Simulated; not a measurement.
Band-structure calculation, with input and output: YRu2Si2

- system: YRu2Si2 (I4/mmm, 5 atoms in the cell)
- method: DFT PBEsol, spin-orbit coupling, plane waves, PAW

The structure derives from an entry of the Crystallography Open Database. Figures and captions count atoms from 1; the log counts them from 0 in places.

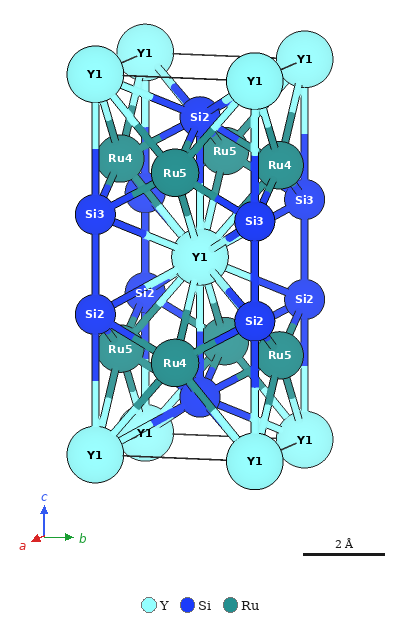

Fig. 1: The input geometry (ball-and-stick view of the cell 2 times as large as that of the calculation, set on its symmetry axes, seen slightly off an axis; atoms are numbered from 1 in the order of the input).

### Input
```yaml
crystal:
  lattice:
    - [-2.0680213594, 2.0680213594, 4.753295569]
    - [2.0680213594, -2.0680213594, 4.753295569]
    - [2.0680213594, 2.0680213594, -4.753295569]
  atoms:
    - { symbol: "Y", position: [0.0, 0.0, 0.0] }
    - { symbol: Si, position: [0.3686143436, 0.3686143436, 0.0] }
    - { symbol: Si, position: [0.6313856564, 0.6313856564, 0.0] }
    - { symbol: Ru, position: [0.75, 0.25, 0.5] }
    - { symbol: Ru, position: [0.25, 0.75, 0.5] }
basis:
  ecutwfc: 420
kpoints:
  mp_grid: { grid: [12, 12, 12] }
  band_path:
    path:
      - [[0.0, 0.0, 0.0], [0.0, 0.0, 0.5], [0.25, 0.25, 0.25], [0.0, 0.5, 0.0], [0.0, 0.0, 0.0], [0.5, 0.5, -0.5], [0.29732171, 0.70267829, -0.29732171]]
      - [[-0.29732171, 0.29732171, 0.29732171], [0.0, 0.0, 0.0]]
      - [[0.0, 0.0, 0.5], [-0.09464342, 0.09464342, 0.5]]
      - [[0.5, 0.5, -0.09464342], [0.5, 0.5, -0.5]]
    npoints: 10
hamiltonian:
  xc: pbesol
scf:
  occupations: { method: gaussian, width: 0.1 }
output:
  forces: true
  stress: true
  eigenvalues: true
  populations: true
  dos: { projected: true, de: 0.02 }
  bader: false
  write_density: true
  write_potential: true
  elf: true
  volumetric_format: npy
magnetization:
  noncollinear: true
  spin_orbit: true
```

Run on 2 threads of Arm Neoverse V2, 24 GiB of memory available, shared host.

Command:
```bash
dft run input.yaml --threads 2 --pin off --max-ram 5120MiB --backend cpu --events-out ev --progress --plain --runs-dir out
```

### Log
```
Engine: dft, aarch64-unknown-linux-gnu
Pseudopotentials: kind: paw_fr
Pseudopotential: Y, paw_fr, valence charge 11, recommended cutoff 420 eV (normal), Y.paw#standard-fr
Pseudopotential: Si, paw_fr, valence charge 4, recommended cutoff 420 eV (normal), Si.paw#standard-fr
Pseudopotential: Ru, paw_fr, valence charge 16, recommended cutoff 420 eV (normal), Ru.paw#standard-fr
Functional definition: PBEsol
  exchange = pbesol_x
  correlation = pbesol_c
non-collinear run that drives no moment, with spin-orbit: no starting moment large enough to seed its density (crystal.atoms[].spin), no starting occupations that ask for one, no magnetisation constraint and no magnetic field, so the semilocal B_xc is pinned to zero
Crystal: 5 atoms, lattice volume = 81.314 Å³
Basis set: ecut = 420 eV, 1603 PW (Γ), exchange–correlation on 80×80×80 points (8 copies of the dense FFT grid, shifted against one another)
Bands: 62, of which v1, the nominal top of the filled ones, is band 51 counted from 1 (50 counted from 0)
Symmetry: 16 space group operations + 16 with time reversal
Magnetic group: BNS 139.532 (UNI 1192), of the structure as read, at distance tolerance 4.3e-5 Å
k-points: 163 of 1728
Projection manifold: j_resolved (fully-relativistic pseudo-atomic orbitals)
Non-local potential: Y, projectors of the file, l = 0: 3, l = 1: 4, l = 2: 4, l = 3: 2
Non-local potential: Si, projectors of the file, l = 0: 2, l = 1: 4, l = 2: 4
Non-local potential: Ru, projectors of the file, l = 0: 3, l = 1: 4, l = 2: 4, l = 3: 2
PAW form: soft (Blöchl's): semilocal exchange-correlation on the pseudo side does not see the compensation charge
PAW frozen core: Y, regenerated for the run's functional, and the local potential with it (the file was generated under x = pbe(κ = 0.804, μ = 0.2195149727645171), c = pbe(β = 0.06672455060314922))
PAW frozen core: Si, regenerated for the run's functional, and the local potential with it (the file was generated under x = pbe(κ = 0.804, μ = 0.2195149727645171), c = pbe(β = 0.06672455060314922))
PAW frozen core: Ru, regenerated for the run's functional, and the local potential with it (the file was generated under x = pbe(κ = 0.804, μ = 0.2195149727645171), c = pbe(β = 0.06672455060314922))
PAW one-centre angular grid: Y, 590 points (default); XC on 64 Gauss nodes
PAW one-centre angular grid: Si, 110 points (default); XC on 64 Gauss nodes
PAW one-centre angular grid: Ru, 590 points (default); XC on 64 Gauss nodes
Initial density: superposition of atomic densities (chi_scale 0.1, normalization cell, long waves kept (reshape's long-wave potential 0.00 eV rms))
Initial wavefunctions: pseudopotential atomic-orbital guess
Functional: x = pbesol(κ = 0.804, μ = 0.12345679012345678), c = pbesol(β = 0.046)
SCF iter   1: F=—  HF=-16684.888982 eV  |F-HF|=—  |Δ(HF+E_count)|=         —  Δρ=1.61e-1  dr2=3.56e1  dr2_m=0.00e0 (ungated)  ethr=3.10e-3  |M|=0.00e0 ∫|m|=0.00e0 μB  |m|>n=0.0e0 m-floor=0.0e0 τ_xc=0.0e0  β_m=0.30  ⟨swp⟩=5.8  Hψ=22122  notcnv=0
preconditioner: auto → Kerker (q_TF=auto, 2.524 Å⁻¹)  [metal: Δε(μ)=0.007 eV  Ē_g=5.700 eV  σ=0.100 eV  W_gap=0.04  n_scr=30 (ndim 8)  ℏωp=21.4 eV  f_vac=0.000  D(μ)=2.61/eV (n_scr^D=14)]
spin=Noncollinear: Kerker preconditioning applied to the charge; magnetization (m_x, m_y, m_z) channels mix plain (no charge-response kernel on spin).
SCF iter   2: F=—  HF=-16680.001240 eV  |F-HF|=—  |Δ(HF+E_count)|=    4.89e0  Δρ=5.55e-2  dr2=3.12e0  dr2_m=0.00e0 (ungated)  ethr=3.10e-3  |M|=0.00e0 ∫|m|=0.00e0 μB  |m|>n=0.0e0 m-floor=0.0e0 τ_xc=0.0e0  β_m=0.36  ⟨swp⟩=3.0  Hψ=10790  notcnv=0  defer=676
SCF iter   3: F=—  HF=-16679.526359 eV  |F-HF|=—  |Δ(HF+E_count)|=   4.75e-1  Δρ=2.04e-2  dr2=2.10e-1  dr2_m=0.00e0 (ungated)  ethr=3.10e-3  |M|=0.00e0 ∫|m|=0.00e0 μB  |m|>n=0.0e0 m-floor=0.0e0 τ_xc=0.0e0  β_m=0.68  ⟨swp⟩=2.6  Hψ=7891  notcnv=0  defer=708
SCF iter   4: F=—  HF=-16679.538990 eV  |F-HF|=—  |Δ(HF+E_count)|=   1.26e-2  Δρ=5.98e-3  dr2=2.74e-2  dr2_m=0.00e0 (ungated)  ethr=4.11e-4  |M|=0.00e0 ∫|m|=0.00e0 μB  |m|>n=0.0e0 m-floor=0.0e0 τ_xc=0.0e0  β_m=0.63  ⟨swp⟩=2.7  Hψ=8956  notcnv=0  defer=718
SCF iter   5: F=—  HF=-16679.532264 eV  |F-HF|=—  |Δ(HF+E_count)|=   6.73e-3  Δρ=2.62e-3  dr2=6.48e-3  dr2_m=0.00e0 (ungated)  ethr=5.37e-5  |M|=0.00e0 ∫|m|=0.00e0 μB  |m|>n=0.0e0 m-floor=0.0e0 τ_xc=0.0e0  β_m=0.81  ⟨swp⟩=2.1  Hψ=7607  notcnv=0  defer=718
SCF iter   6: F=—  HF=-16679.530342 eV  |F-HF|=—  |Δ(HF+E_count)|=   1.92e-3  Δρ=3.00e-4  dr2=1.03e-4  dr2_m=0.00e0 (ungated)  ethr=1.27e-5  |M|=0.00e0 ∫|m|=0.00e0 μB  |m|>n=0.0e0 m-floor=0.0e0 τ_xc=0.0e0  β_m=0.91  ⟨swp⟩=2.1  Hψ=7416  notcnv=0  defer=718
SCF iter   7: F=—  HF=-16679.530322 eV  |F-HF|=—  |Δ(HF+E_count)|=   1.99e-5  Δρ=9.16e-5  dr2=6.89e-6  dr2_m=0.00e0 (ungated)  ethr=2.01e-7  |M|=0.00e0 ∫|m|=0.00e0 μB  |m|>n=0.0e0 m-floor=0.0e0 τ_xc=0.0e0  β_m=0.95  ⟨swp⟩=2.0  Hψ=8565  notcnv=0  defer=718
SCF iter   8: F=—  HF=-16679.530261 eV  |F-HF|=—  |Δ(HF+E_count)|=   6.15e-5  Δρ=1.72e-5  dr2=2.52e-7  dr2_m=0.00e0 (ungated)  ethr=1.35e-8  |M|=0.00e0 ∫|m|=0.00e0 μB  |m|>n=0.0e0 m-floor=0.0e0 τ_xc=0.0e0  β_m=0.97  ⟨swp⟩=2.9  Hψ=8935  notcnv=0  defer=718
SCF iter   9: F=-16679.530260 eV  HF=-16679.530260 eV  |F-HF|=2.14e-8  |Δ(HF+E_count)|=   5.03e-8  Δρ=5.14e-6  dr2=3.04e-8  dr2_m=0.00e0 (ungated)  ethr=1.96e-10  |M|=0.00e0 ∫|m|=0.00e0 μB  |m|>n=0.0e0 m-floor=0.0e0 τ_xc=0.0e0  ⟨swp⟩=15.4  Hψ=35355  notcnv=0
SCF 1 converged in 9 iterations: F = -16679.530260 eV  dr2 = 3.04e-8
  greatest PAW one-centre occupation: 0.999 electrons in one spin orbital (limit 2), on the Ru atom at site 4 (counted from 0), in its partial waves of l = 0
```

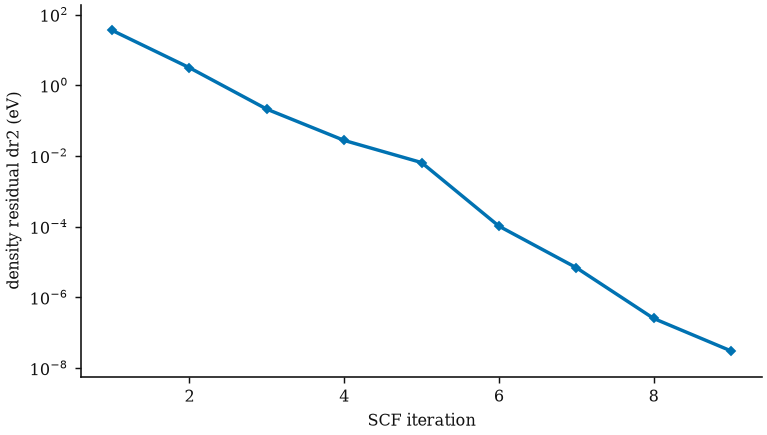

Fig. 2: Convergence of the self-consistent field: density residual dr2 against the SCF iteration. The residual falls at every step.

```
NSCF: frozen V_eff on 94 k-points
SCF converged after 9 iterations
Magnetization: |M| = 0.0000 μB,  M = (+0.0000, +0.0000, +0.0000) μB
Absolute magnetization: 0.0000 μB (∫|m|)
  site 0: m = (+0.0000, +0.0000, +0.0000) μB, |m| = 0.0000 μB  (R = 1.30 Å)
  site 1: m = (+0.0000, +0.0000, +0.0000) μB, |m| = 0.0000 μB  (R = 0.97 Å)
  site 2: m = (+0.0000, +0.0000, +0.0000) μB, |m| = 0.0000 μB  (R = 0.97 Å)
  site 3: m = (+0.0000, +0.0000, +0.0000) μB, |m| = 0.0000 μB  (R = 0.97 Å)
  site 4: m = (+0.0000, +0.0000, +0.0000) μB, |m| = 0.0000 μB  (R = 0.97 Å)
Free energy (F): -16679.530260 eV
Harris-Foulkes:  -16679.530260 eV  (|F-HF|=2.14e-8)
Internal energy: -16679.518324 eV  (E = F + TS)
E sigma→0 (E₀):  -16679.524292 eV
Entropy (-TS):   -0.011937 eV (-2.387 meV/atom)
Fermi energy:    14.842205 eV
--- Per-component energies (eV) ---
  E_band       = -344.530235
  E_kinetic    = 1427.697543
  E_local      = -4569.056362  (includes V_loc(G=0)·N_el)
  E_nonlocal   = 793.509414
  E_hartree    = 1643.526607
  E_xc         = -666.088943
  E_vxc        = -777.145747  (∫ρ·V_xc dr)
  E_paw        = -10574.832474  (= ΣΔE_a)
  E_vpaw       = -506.578378  (= ΣTr[D̂ρ^β])
  E_aug_tail   = -0.000366  (compensation charges beyond the density's cutoff)
  E_ewald      = -4734.995788
  E_core_change = 0.722046  (= ΣΔE_core)
  E_smearing   = -0.011937  (= −TS)
  E_closure    = -0.000000  (closes the sum)
  Σ components = -16679.530260   (vs F -16679.530260, Δ=0.00e0)
--- Forces (eV/Å), atoms counted from 1 ---
  atom   1  Y      0.00000000    -0.00000000    -0.00000000
  atom   2  Si     0.00000000     0.00000000     0.01605427
  atom   3  Si    -0.00000000     0.00000000    -0.01605427
  atom   4  Ru     0.00000000     0.00000000     0.00000000
  atom   5  Ru    -0.00000000     0.00000000    -0.00000000
  max |Σ_I F_I| component: 4.99e-17 eV/Å
--- Stress (GPa, compression-positive) ---
       -0.029816       0.000000       0.000000
        0.000000      -0.029816       0.000000
        0.000000       0.000000       0.097156
  P = ⅓ Tr σ = 0.0125 GPa (0.125 kbar)
--- Band table (eV; the first three rows and the last of 163) ---
  k-point 0: bands = ["-57.0995", "-57.0995", "-57.0568", "-57.0568", "-29.5756", "-29.5756", "-29.4561", "-29.4561", "-27.2451", "-27.2451", "-26.2974", "-26.2974", "-26.0946", "-26.0946", "-26.0566", "-26.0566", "-26.0433", "-26.0433", "-8.2739", "-8.2739", "-6.8573", "-6.8573", "-6.8089", "-6.8089", "4.4736", "4.4736", "7.4983", "7.4983", "9.1853", "9.1853", "10.8623", "10.8623", "10.8927", "10.8927", "10.9741", "10.9741", "12.9027", "12.9027", "13.2031", "13.2031", "13.2185", "13.2185", "14.0561", "14.0561", "14.3669", "14.3669", "14.4525", "14.4525", "14.5544", "14.5544", "14.6700", "14.6700", "14.9342", "14.9342", "16.3685", "16.3685", "17.9532", "17.9532", "18.1826", "18.1826", "18.2016", "18.2016"]
  k-point 1: bands = ["-57.0981", "-57.0981", "-57.0582", "-57.0582", "-29.5717", "-29.5717", "-29.4602", "-29.4602", "-27.2447", "-27.2447", "-26.2897", "-26.2897", "-26.0935", "-26.0935", "-26.0620", "-26.0620", "-26.0483", "-26.0483", "-8.2770", "-8.2770", "-6.8636", "-6.8636", "-6.8105", "-6.8105", "4.5959", "4.5959", "7.5544", "7.5544", "9.3026", "9.3026", "10.6265", "10.6265", "10.9560", "10.9560", "11.1567", "11.1567", "12.4789", "12.4789", "12.9649", "12.9649", "13.6632", "13.6632", "13.8780", "13.8780", "14.3626", "14.3626", "14.3722", "14.3722", "14.4901", "14.4901", "14.5685", "14.5685", "14.8722", "14.8722", "16.4856", "16.4856", "17.0335", "17.0335", "18.4195", "18.4195", "18.4815", "18.4815"]
  k-point 2: bands = ["-57.0941", "-57.0941", "-57.0621", "-57.0621", "-29.5612", "-29.5612", "-29.4716", "-29.4716", "-27.2438", "-27.2438", "-26.2702", "-26.2702", "-26.0931", "-26.0931", "-26.0881", "-26.0881", "-26.0451", "-26.0451", "-8.2854", "-8.2854", "-6.8803", "-6.8803", "-6.8144", "-6.8144", "4.9318", "4.9318", "7.7059", "7.7059", "9.5452", "9.5452", "10.3305", "10.3305", "11.1729", "11.1729", "11.4220", "11.4220", "12.0556", "12.0556", "12.1969", "12.1969", "13.7304", "13.7304", "14.0605", "14.0605", "14.0882", "14.0882", "14.2367", "14.2367", "14.2817", "14.2817", "14.4040", "14.4040", "14.7970", "14.7970", "16.3712", "16.3712", "16.7038", "16.7038", "18.5878", "18.5878", "18.9652", "18.9652"]
  k-point 162: bands = ["-57.0995", "-57.0995", "-57.0568", "-57.0568", "-29.5755", "-29.5755", "-29.4574", "-29.4574", "-27.2505", "-27.2505", "-26.2976", "-26.2976", "-26.0943", "-26.0943", "-26.0482", "-26.0482", "-26.0432", "-26.0432", "-8.2774", "-8.2774", "-6.8536", "-6.8536", "-6.8262", "-6.8262", "5.6391", "5.6391", "6.0162", "6.0162", "9.3360", "9.3360", "10.8360", "10.8360", "10.8982", "10.8982", "11.0559", "11.0559", "12.1566", "12.1566", "12.4295", "12.4295", "12.6362", "12.6362", "12.6568", "12.6568", "14.8032", "14.8032", "15.2917", "15.2917", "15.3454", "15.3454", "16.1715", "16.1715", "16.3678", "16.3678", "17.3978", "17.3978", "17.4602", "17.4602", "18.6051", "18.6051", "18.9440", "18.9440"]
--- Löwdin populations: 5 sites ---
  site symbol       q [e]
     0      Y     10.4726
     1     Si      4.0603
     2     Si      4.0603
     3     Ru     16.0238
     4     Ru     16.0238
  spilling = 0.007044 (of n_electrons = 51.000000)
```

### File populations.tsv
```
# site	symbol	l	j	q
# orbitals = lowdin
# n_electrons = 51.000000
# spilling = 0.007044
0	Y	0_4S	0.5	1.965639
0	Y	0_5S	0.5	0.465132
0	Y	1_4P	0.5	1.995341
0	Y	1_4P	1.5	3.988789
0	Y	2_4D	1.5	0.838085
0	Y	2_4D	2.5	1.219594
1	Si	0_3S	0.5	1.206974
1	Si	1_3P	0.5	0.953730
1	Si	1_3P	1.5	1.899557
2	Si	0_3S	0.5	1.206974
2	Si	1_3P	0.5	0.953730
2	Si	1_3P	1.5	1.899557
3	Ru	0_4S	0.5	1.930577
3	Ru	0_5S	0.5	0.544156
3	Ru	1_4P	0.5	1.994511
3	Ru	1_4P	1.5	3.986444
3	Ru	2_4D	1.5	3.095936
3	Ru	2_4D	2.5	4.472192
4	Ru	0_4S	0.5	1.930577
4	Ru	0_5S	0.5	0.544156
4	Ru	1_4P	0.5	1.994511
4	Ru	1_4P	1.5	3.986444
4	Ru	2_4D	1.5	3.095936
4	Ru	2_4D	2.5	4.472192
```

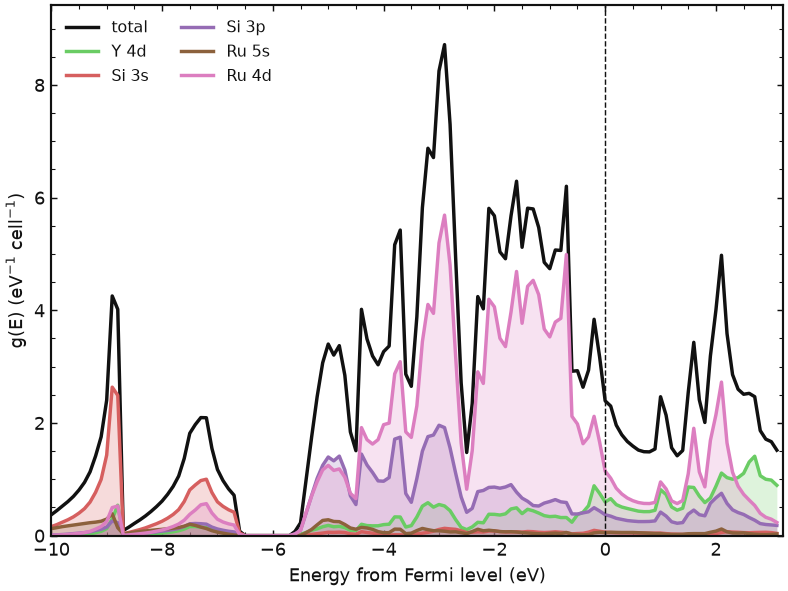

Fig. 3: Density of states (projected on Löwdin-orthogonalised atomic shells), with energies from the Fermi level. There are states at the Fermi level: a metal at this level of theory.

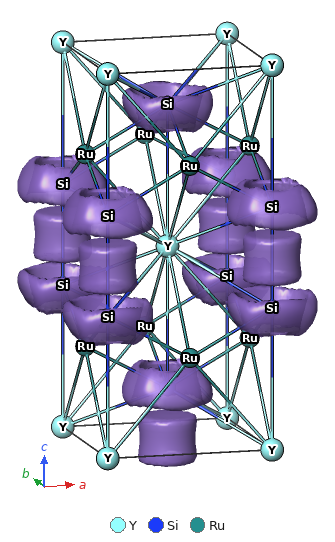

Fig. 4: Isosurface of the ELF at 0.65 (purple), seen slightly off an axis. Only the valence region is drawn (cores and ρ < 0.01 e/Å³ removed). Sticks mark near contacts. The outline is the cell set on symmetry axes. Profiles from the grid: Si–Ru (2.36 Å): the ELF is about 0.45 at the midpoint. Core electrons are frozen (PAW), so the fields are smoothed inside the atomic spheres.

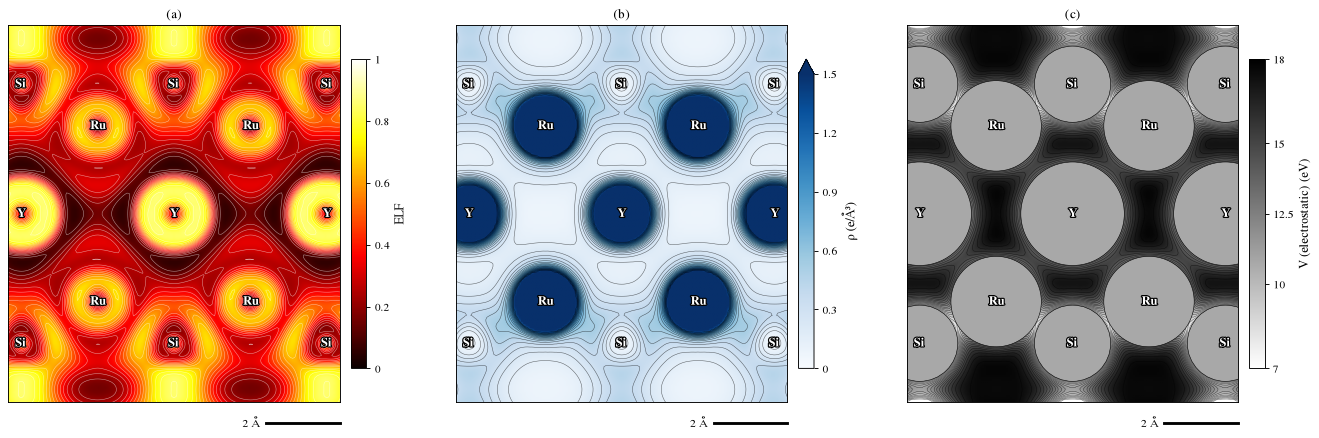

Fig. 5: (a) ELF; (b) valence pseudo-density; (c) electrostatic potential (local pseudopotential plus Hartree) felt by an electron on the (100) plane of the conventional cell. Grey discs, where drawn, cover atomic cores. The section cuts through Y, Si and Ru sites. Si–Ru (2.36 Å): ρ is about 0.6 e/Å³ halfway; the ELF is about 0.45 at the midpoint. Y–Ru (3.15 Å): ρ at the midpoint is about 0.18 e/Å³; the ELF is about 0.20 at the midpoint; no shared electron pair. Y–Si (3.50 Å): the density is about 0.13 e/Å³ at the midpoint; the ELF is about 0.20 at the midpoint and 0.05 at its lowest between the atoms (a polar contact without a shared pair, in a metal). Away from the nuclei the density in this plane falls to 0.08 e/Å³ at its lowest. The strong features right at Y and Ru lie inside the PAW spheres (semicore, d or f shells) and say nothing about bonding. Outside the cores the potential energy rises away from the atoms and is highest about 1.9 Å from the nearest atoms; outside the discs it spans about 10 eV, and its zero is arbitrary.

### Key numbers

- outcome: converged
- space group (tolerance 0.01 Å): I4/mmm (139)
- electrons treated: 51
- free energy: −16679.5303 eV
- Fermi energy: 14.842 eV
- gap on the k-point mesh: none (metallic)
- net moment of the cell: 0.00 μB
- integrated absolute moment: 0.00 μB
- pressure: 0.01 GPa
- largest force (length of the vector): 0.016 eV/Å
- wall time: 3.1 min (CPU time 6.2 min)
- peak memory: 1.4 GiB
